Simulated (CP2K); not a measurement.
**CH4O (methanol) at PBE/DZVP-MOLOPT-SR-GTH (core potential)**

Aim: the vertical ionisation energy of CH4O (methanol) at PBE/DZVP-MOLOPT-SR-GTH (core potential), from 2 runs. 

The calculation is run with CP2K 2026.2.

1 further run of the same task is left out (set aside as unsound or not needed).

**The experiment to reproduce.**

NIST CCCBDB quotes, for the gas: vertical ionisation energy 10.96 eV; dipole moment 1.7 D.

How close the calculation comes is told below.

## Step 1: The system as given

CH4O: 6 atoms, total charge 0, spin state singlet. SMILES: `CO`. The coordinates come from a PBE0-D4/def2-TZVP relaxation.

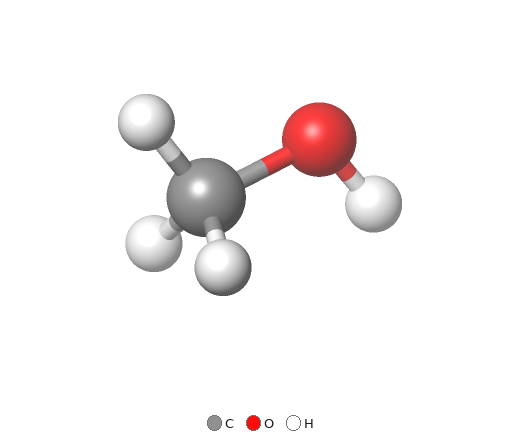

Viewed from a chosen angle; carbon grey, oxygen red, hydrogen white.

## Step 2: A single-point energy at PBE/DZVP-MOLOPT-SR-GTH (core potential)

molecule.xyz

```xyz
6

C     -0.088400    -0.207400    -0.275700
O     -0.165000     0.316500     1.030100
H     -0.864700    -0.968400    -0.360900
H      0.878800    -0.683600    -0.479200
H     -0.272700     0.554400    -1.043400
H      0.512100     0.988500     1.129100
```

job.inp

```
&FORCE_EVAL
 METHOD QS
 &DFT
  BASIS_SET_FILE_NAME BASIS_MOLOPT
  POTENTIAL_FILE_NAME GTH_POTENTIALS
  &QS
   METHOD GPW
   EPS_DEFAULT 1.0E-10
  &END QS
  &MGRID
   CUTOFF 400
   REL_CUTOFF 50
   NGRIDS 4
  &END MGRID
  &POISSON
   PERIODIC NONE
   POISSON_SOLVER MULTIPOLE
  &END POISSON
  &SCF
   SCF_GUESS ATOMIC
   EPS_SCF 1.0E-06
   MAX_SCF 40
   &OT
    MINIMIZER DIIS
    PRECONDITIONER FULL_SINGLE_INVERSE
   &END OT
   &OUTER_SCF
    EPS_SCF 1.0E-06
    MAX_SCF 10
   &END OUTER_SCF
  &END SCF
  &XC
   &XC_FUNCTIONAL PBE
   &END XC_FUNCTIONAL
  &END XC
  &PRINT
   &MOMENTS
    PERIODIC F
    REFERENCE COM
    MAX_MOMENT 1
   &END MOMENTS
   &MO_CUBES
    NLUMO 5
    NHOMO -1
    WRITE_CUBE F
   &END MO_CUBES
   &HIRSHFELD OFF
   &END HIRSHFELD
  &END PRINT
 &END DFT
 &SUBSYS
  &CELL
   ABC 8.7 9 9.2
   PERIODIC NONE
  &END CELL
  &TOPOLOGY
   COORD_FILE_NAME molecule.xyz
   COORD_FILE_FORMAT XYZ
   &CENTER_COORDINATES
   &END CENTER_COORDINATES
  &END TOPOLOGY
  &KIND C
   BASIS_SET DZVP-MOLOPT-SR-GTH-q4
   POTENTIAL GTH-PBE-q4
  &END KIND
  &KIND O
   BASIS_SET DZVP-MOLOPT-SR-GTH-q6
   POTENTIAL GTH-PBE-q6
  &END KIND
  &KIND H
   BASIS_SET DZVP-MOLOPT-SR-GTH-q1
   POTENTIAL GTH-PBE-q1
  &END KIND
 &END SUBSYS
&END FORCE_EVAL

&GLOBAL
 PROJECT job
 RUN_TYPE ENERGY
 PRINT_LEVEL MEDIUM
&END GLOBAL
```

The run is started by

```
$ OMP_NUM_THREADS=1 cp2k.psmp -i job.inp > job.out 2>&1
```

Standard output:

```text
CP2K| version string:                                       CP2K version 2026.2
[...]
 GLOBAL| Method name                                                        CP2K
[...]
 GLOBAL| Run type                                                         ENERGY
[...]
 DFT| Spin restricted Kohn-Sham (RKS) calculation                            RKS
 DFT| Multiplicity                                                             1
[...]
 DFT| Charge                                                                   0
[...]
 FUNCTIONAL| PBE:
 QS| Method:                                                                 GPW
[...]
 QS| Density cutoff [a.u.]:                                                200.0
[...]
 QS| Relative density cutoff [a.u.]:                                        25.0
[...]
                             - Atoms:                                          6
[...]
                             - Spherical basis functions:                     46
[...]
 Number of electrons:                                                         14
[...]
     1 OT DIIS     0.80E-01    0.8     0.26498757       -23.0459578700 -2.30E+01
[...]
    21 OT DIIS     0.80E-01    0.8     0.00000085       -24.0801503625 -1.65E-11
  *** SCF run converged in    21 steps ***
[...]
  Overlap energy of the core charge distribution:               0.00000085950743
  Self energy of the core charge distribution:                -60.50311084124164
  Core Hamiltonian energy:                                     18.15386739269535
  Hartree energy:                                              24.97791487546461
  Exchange-correlation energy:                                 -6.70882264891357
  Total energy:                                               -24.08015036248782
[...]
                     Mulliken Population Analysis
 #  Atom  Element  Kind  Atomic population                           Net charge
       1     C        1          4.190490                             -0.190490
       2     O        2          6.196554                             -0.196554
       3     H        3          0.912147                              0.087853
       4     H        3          0.919252                              0.080748
       5     H        3          0.919212                              0.080788
       6     H        3          0.862346                              0.137654
 # Total charge                             14.000000                  0.000000
[...]
  Dipole moment [Debye]
    X=  0.1060385E+01 Y=  0.5010575E+00 Z= -0.1051102E+01  Total=      1.5748938
[...]
 HOMO - LUMO gap [eV] :    8.495020
 ENERGY| Total FORCE_EVAL ( QS ) energy [hartree]            -24.080150362487821
[...]
```

It took 19 s on 1 thread of Intel Xeon 6975P-C (Granite Rapids), shared host; peak memory 0.71 GiB.

## Step 3: The doublet cation at the same level

calc.inp

```
&FORCE_EVAL
  METHOD QUICKSTEP
  &DFT
    BASIS_SET_FILE_NAME BASIS_MOLOPT
    POTENTIAL_FILE_NAME GTH_POTENTIALS
    CHARGE 1
    MULTIPLICITY 2
    UNRESTRICTED_KOHN_SHAM T
    ! Quickstep
    &QS
      METHOD GPW
      EPS_DEFAULT 1.0E-10
    &END QS
    ! plane-wave cutoff in Ry
    &MGRID
      CUTOFF 400
      REL_CUTOFF 50
      NGRIDS 4
    &END MGRID
    &POISSON
      PERIODIC NONE
      POISSON_SOLVER MULTIPOLE
    &END POISSON
    &SCF
      SCF_GUESS ATOMIC
      EPS_SCF 1.0E-06
      MAX_SCF 40
      &OT
        MINIMIZER DIIS
        PRECONDITIONER FULL_SINGLE_INVERSE
      &END OT
      &OUTER_SCF
        EPS_SCF 1.0E-06
        MAX_SCF 5
      &END OUTER_SCF
    &END SCF
    &XC
      &XC_FUNCTIONAL PBE
      &END XC_FUNCTIONAL
    &END XC
    ! extra output
    &PRINT
      &MOMENTS
        PERIODIC F
        REFERENCE COM
        MAX_MOMENT 1
      &END MOMENTS
      &MO_CUBES
        NLUMO 1
        NHOMO -1
        WRITE_CUBE F
      &END MO_CUBES
      &HIRSHFELD OFF
      &END HIRSHFELD
    &END PRINT
  &END DFT
  ! structure
  &SUBSYS
    ! vacuum box
    &CELL
      ABC 8.7 9 9.2
      PERIODIC NONE
    &END CELL
    &COORD
      C     -0.088400    -0.207400    -0.275700
      O     -0.165000     0.316500     1.030100
      H     -0.864700    -0.968400    -0.360900
      H      0.878800    -0.683600    -0.479200
      H     -0.272700     0.554400    -1.043400
      H      0.512100     0.988500     1.129100
    &END COORD
    &TOPOLOGY
      &CENTER_COORDINATES
      &END CENTER_COORDINATES
    &END TOPOLOGY
    &KIND C
      BASIS_SET DZVP-MOLOPT-SR-GTH-q4
      POTENTIAL GTH-PBE-q4
    &END KIND
    &KIND O
      BASIS_SET DZVP-MOLOPT-SR-GTH-q6
      POTENTIAL GTH-PBE-q6
    &END KIND
    &KIND H
      BASIS_SET DZVP-MOLOPT-SR-GTH-q1
      POTENTIAL GTH-PBE-q1
    &END KIND
  &END SUBSYS
&END FORCE_EVAL
&GLOBAL
  PROJECT calc
  RUN_TYPE ENERGY
  PRINT_LEVEL MEDIUM
&END GLOBAL
```

The run is started by

```
$ OMP_NUM_THREADS=1 cp2k.psmp -i calc.inp > calc.out 2>&1
```

Standard output:

```text
CP2K| version string:                                       CP2K version 2026.2
[...]
 GLOBAL| Method name                                                        CP2K
[...]
 GLOBAL| Run type                                                         ENERGY
[...]
 DFT| Spin unrestricted (spin-polarized) Kohn-Sham calculation               UKS
 DFT| Multiplicity                                                             2
[...]
 DFT| Charge                                                                   1
[...]
 FUNCTIONAL| PBE:
 QS| Method:                                                                 GPW
[...]
 QS| Density cutoff [a.u.]:                                                200.0
[...]
 QS| Relative density cutoff [a.u.]:                                        25.0
[...]
                             - Atoms:                                          6
[...]
                             - Spherical basis functions:                     46
[...]
 Number of electrons:                                                          7
[...]
     1 OT DIIS     0.80E-01    1.3     0.13976142       -22.3940387831 -2.24E+01
[...]
    39 OT DIIS     0.80E-01    1.4     0.00000073       -23.6878497079 -2.84E-10
  *** SCF run converged in    39 steps ***
[...]
  Overlap energy of the core charge distribution:               0.00000085950743
  Self energy of the core charge distribution:                -60.50311084124164
  Core Hamiltonian energy:                                     17.69396590590659
  Hartree energy:                                              25.45395397318412
  Exchange-correlation energy:                                 -6.33265960523150
  Total energy:                                               -23.68784970787500
[...]
                     Mulliken Population Analysis
 #  Atom  Element  Kind  Atomic population (alpha,beta) Net charge  Spin moment
       1     C        1         2.027325     1.942064     0.030611     0.085261
       2     O        2         3.224083     2.504663     0.271253     0.719420
       3     H        3         0.429655     0.432422     0.137923    -0.002767
       4     H        3         0.473130     0.367066     0.159804     0.106064
       5     H        3         0.473293     0.366670     0.160038     0.106623
       6     H        3         0.372514     0.387115     0.240371    -0.014601
 # Total charge and spin        7.000000     6.000000     1.000000     1.000000
[...]
  Dipole moment [Debye]
    X=  0.1495506E+01 Y=  0.7067713E+00 Z= -0.1490308E+01  Total=      2.2264508
[...]
 HOMO - LUMO gap [eV] :    1.679068
 ENERGY| Total FORCE_EVAL ( QS ) energy [hartree]            -23.687849707875003
[...]
```

Wall time 56 s (1 thread of Intel Xeon 6975P-C (Granite Rapids), shared host); peak memory 0.88 GiB.

## Step 4: Outcome

At PBE/DZVP-MOLOPT-SR-GTH (core potential):

| quantity | value |
| --- | --- |
| singlet CH4O: total energy | -24.08015 Eh |
| singlet CH4O: dipole moment | 1.57 D |
| singlet CH4O: HOMO energy | -6.19 eV |
| singlet CH4O: LUMO energy | 2.30 eV |
| singlet CH4O: HOMO–LUMO gap | 8.50 eV |
| doublet cation: total energy | -23.68785 Eh |
| doublet cation: HOMO energy (highest over α and β) | -16.73 eV |
| doublet cation: LUMO energy (lowest over α and β) | -15.05 eV |
| doublet cation: ⟨S²⟩ | 0.753 |
| vertical ionisation energy (to the doublet cation) | 10.675 eV |

What this shows: The vertical ionisation energy comes to 10.68 eV (246 kcal/mol). The negative HOMO energy of the first species, 6.19 eV, lies 4.48 eV below that difference. The measured vertical value is 10.96 eV (NIST CCCBDB): this level is 0.28 eV (2.6 %) too low. At PBE/DZVP-MOLOPT-SR-GTH: Experiment gives 1.70 D for the dipole moment (NIST CCCBDB), so the computed value is 0.13 D (7 %) too low.
